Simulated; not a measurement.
# Relaxation around a Na interstitial in Na₂WO₄

A Na interstitial in Na₂WO₄, a crystal with space group Fd3̄m: charge state −1, in a supercell of 57 atoms whose total spin moment was set to 2 μB. The atoms were relaxed with PBEsol.

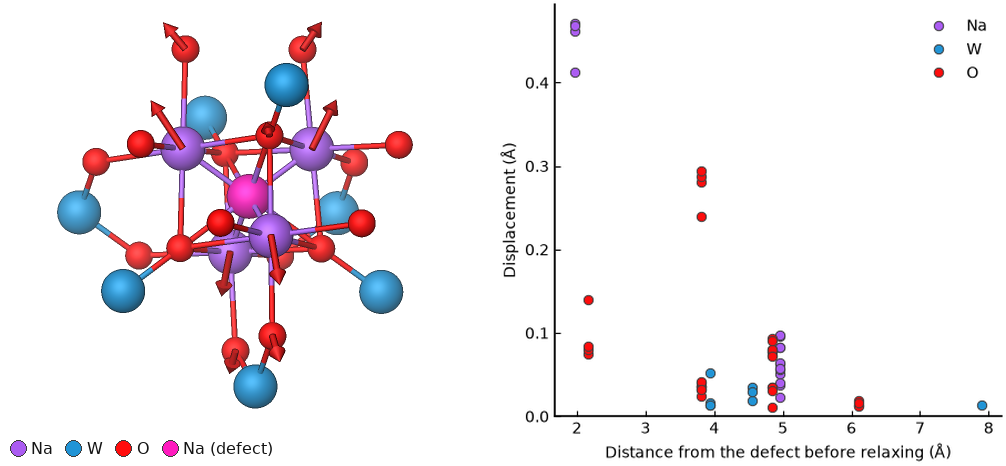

Left: the surroundings of the defect before relaxing, with arrows 3 times as long as the displacements. Right: how far each other atom moves.

The nearest neighbours of the Na atom are four Na and four O. Some of them move toward it and others away: Na from 1.97 Å to 2.38–2.41 Å; O from 2.16 Å to 2.12–2.15 Å. The largest displacement of another atom is 0.47 Å; beyond 4.6 Å, half the shortest distance between a defect and its periodic image, no atom moves by more than 0.10 Å.

Cost of the run (relaxation of atoms, PBEsol, spin-polarised, Na17W8O32, 57 atoms, charge -1, k-mesh 1×1×1, cutoff 420 eV): 9.4 min of wall time on 4 threads of Arm Neoverse V1, shared host.
